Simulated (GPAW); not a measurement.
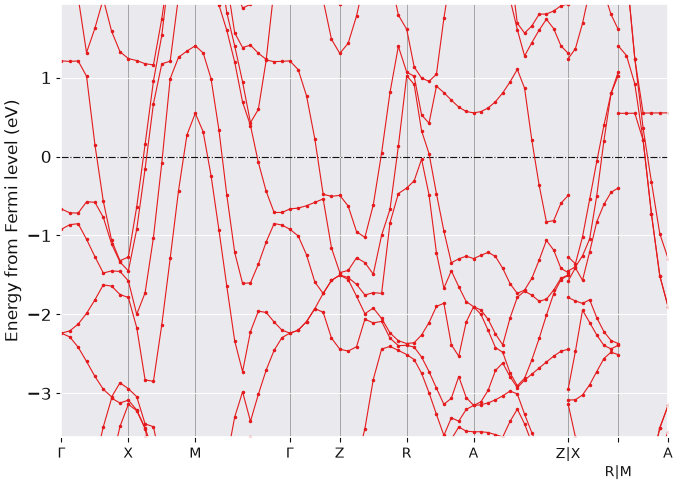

Band structure. Energies are counted from the Fermi level.

What lattice type does the k path imply?

Answer. A primitive tetragonal lattice: the path Γ–X–M–Γ–Z–R–A–Z|X–R|M–A runs through the special points of its Brillouin zone.

System: NbRh, space group P4/mmm, 2 atoms in the cell.

Space group P4/mmm (No. 123). a = 2.842 Å, b = 2.842 Å, c = 3.809 Å, α = 90.00°, β = 90.00°, γ = 90.00°
```
atom  site  symmetry       x       y       z
  Rh    1d     4/mmm  0.5000  0.5000  0.5000
  Nb    1a     4/mmm  0.0000  0.0000  0.0000
```

Level of theory: PBEsol, PAW data sets generated in the run's folder for this functional, no spin polarisation, no spin-orbit coupling, 9×9×7 k mesh, 600 eV cutoff, Fermi-Dirac smearing of 0.05 eV; code GPAW 26.7.0.

Does this material conduct, going by its bands?

Answer. A metal: bands cross the Fermi level along this path.

Which levels at A lie nearest to the Fermi level?

Answer. At A the nearest levels lie 1.29 eV below and 0.55 eV above the Fermi level.

The k mesh is thin for a metal, so its Fermi level is uncertain. Bands are joined in order of energy, so crossings between the computed points show as kinks or gaps.

Time and hardware: the PBEsol band structure behind this (2 atoms in its input) took 64 s of wall time on one thread of Arm Neoverse V2. The host was shared with other jobs, which can slow a run.
